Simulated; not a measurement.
**Single-point calculation, with input and output: C12H4N4 (charge +1)**

C12H4N4, charge +1, multiplicity 2, computed with UKS BHLYP-D4/def2-SVP.

The geometry comes from this level: PBE-D4/def2-SVP.

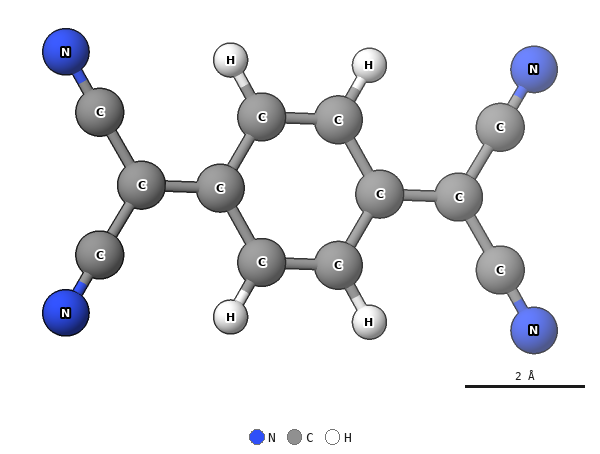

Figure 1. The structure as given in the input (ball-and-stick view, seen at a tilt). Bond lengths as drawn: C–C 1.37 to 1.44 Å, C–H 1.10 Å and C–N 1.18 Å.

### The input
```yaml
crystal:
  periodic: [false, false, false]
  atoms:
    - {symbol: N, position_ang: [4.279427, -1.768766, -1.014467]}
    - {symbol: C, position_ang: [3.630394, -0.906962, -0.546329]}
    - {symbol: C, position_ang: [2.831405, 0.131527, 0.018088]}
    - {symbol: C, position_ang: [3.523415, 1.239352, 0.591894]}
    - {symbol: N, position_ang: [4.083701, 2.157461, 1.067557]}
    - {symbol: C, position_ang: [1.424348, 0.065944, 0.009498]}
    - {symbol: C, position_ang: [0.738609, -1.063011, -0.575689]}
    - {symbol: C, position_ang: [-0.629492, -1.126552, -0.584485]}
    - {symbol: C, position_ang: [-1.424369, -0.066408, -0.008737]}
    - {symbol: C, position_ang: [-2.831446, -0.131436, -0.018295]}
    - {symbol: C, position_ang: [-3.630322, 0.907460, 0.545537]}
    - {symbol: N, position_ang: [-4.279133, 1.769747, 1.013092]}
    - {symbol: C, position_ang: [-3.523496, -1.238818, -0.592902]}
    - {symbol: N, position_ang: [-4.083809, -2.156424, -1.069507]}
    - {symbol: C, position_ang: [-0.738625, 1.062367, 0.576785]}
    - {symbol: C, position_ang: [0.629472, 1.125911, 0.585577]}
    - {symbol: H, position_ang: [1.336213, -1.874985, -1.016587]}
    - {symbol: H, position_ang: [-1.143554, -1.990198, -1.032448]}
    - {symbol: H, position_ang: [-1.336239, 1.874278, 1.017789]}
    - {symbol: H, position_ang: [1.143521, 1.989514, 1.033638]}
basis:
  gaussian: {orbitals: def2-SVP, initial_orbitals: start.molden}
total_charge: 1
magnetization: {spin_polarized: true, initial_magnetization: 1}
hamiltonian: {xc: {name: BHLYP}, dispersion: d4}
scf: {omitted_lower_state_checks: [starts]}
output: {orbitals: {seedname: orbitals}}
```

Hardware: 4 threads of Arm Neoverse V2, 23 GiB of memory available, shared host.

Run as:
```bash
dft run in.yaml --threads 4 --pin off --events-out ev --progress --plain --max-ram 6963MiB
```

### Log
```
Functional definition: BHLYP
  name "BHLYP"
  cite "Becke, J. Chem. Phys. 98, 1372 (1993) doi:10.1063/1.464304"
  cite "Becke, Phys. Rev. A 38, 3098 (1988) doi:10.1103/PhysRevA.38.3098"
  cite "Lee, Yang & Parr, Phys. Rev. B 37, 785 (1988) doi:10.1103/PhysRevB.37.785"
  parameter a = 0.5
  exchange = (1 - a)*b88_x + a*exact_x
  correlation = lyp_c
these checks for a lower state are left out or cut short: starts
2528 factors; integrals over basis functions are off by at most 1.5e-3 eV
mean field evaluation 1: about -18430.5577 eV, gradient 7.0e0 eV
mean field evaluation 2: about -18430.8209 eV, gradient 3.2e-1 eV
mean field evaluation 4: about -18430.8203 eV, gradient 1.5e-2 eV
mean field -18430.82031034 eV, -677.3201535462 hartree, gradient 2.3e-5 eV, S^2 0.967724; 0 other end points of the search recorded, 0 dependent functions left out
reference -18430.82053618 eV, -677.3201618458 hartree; 52, 51 occupied and 192, 193 virtual orbitals, 2528 factors
Total energy: -18431.64833606 eV, -677.3505829304 hartree
Checks for a lower state left out: starts
```

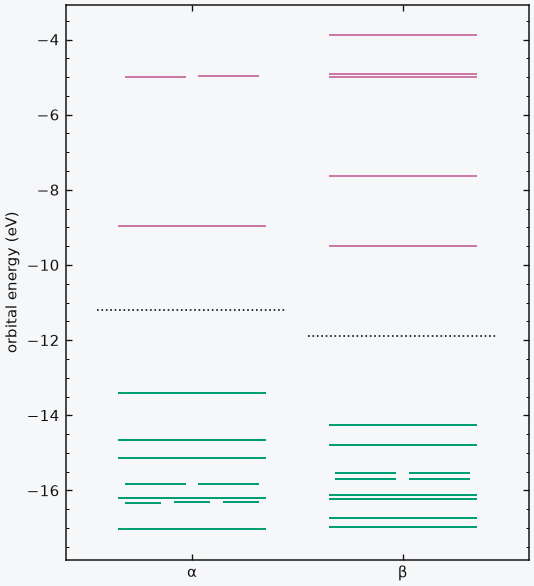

Figure 2. Orbital energies near the frontier for α and β spins; the dotted line parts filled from empty levels, and levels within 0.02 eV of each other stand side by side. α: highest filled −13.41 eV, lowest empty −8.97 eV, 4.44 eV apart; β: highest filled −14.26 eV, lowest empty −9.51 eV, 4.75 eV apart.

### Key numbers

| quantity | value |
| --- | --- |
| outcome | converged |
| total energy | −18431.6483 eV |
| mean-field energy | −18430.8205 eV |
| dispersion energy | −0.8278 eV |
| ⟨S²⟩ | 0.968 |
| SCF solution under orbital rotations | stable |
| HOMO (either spin) | −13.41 eV |
| LUMO (either spin) | −9.51 eV |
| wall time | 15 s (CPU time 56 s) |
| peak memory | 1.2 GiB |

### Remarks

⟨S²⟩ is 0.97 against 0.75 for a pure state: the solution is spin-contaminated.
